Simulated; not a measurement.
# Relaxation around Mo on the Na site in Na₂MoO₄

Mo on the Na site in Na₂MoO₄, a crystal with space group Fd3̄m: charge state +5, in a supercell of 56 atoms whose total spin moment was set to 2 μB. The atoms were relaxed with PBEsol.

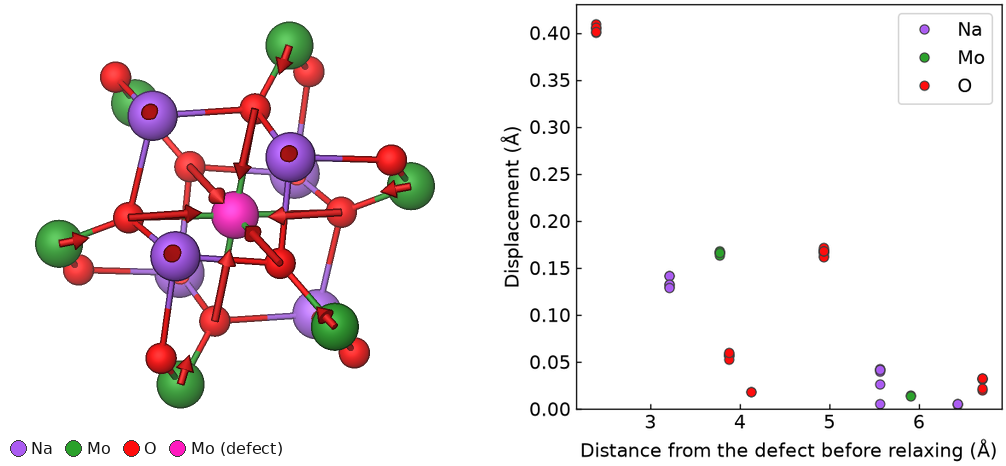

Left: the surroundings of the defect before relaxing, with arrows 4 times as long as the displacements. Right: how far each other atom moves.

The nearest neighbours of the Mo atom are six O. Their distance from it shrinks from 2.39 to 1.99 Å on average. The largest displacement of another atom is 0.41 Å; beyond 4.5 Å, half the shortest distance between a defect and its periodic image, no atom moves by more than 0.18 Å.

Measured cost: 4.5 min on 4 threads of Arm Neoverse V2, shared host (relaxation of atoms, PBEsol, spin-polarised, Na15Mo9O32, 56 atoms, charge +5, k-mesh 1×1×1, cutoff 420 eV).
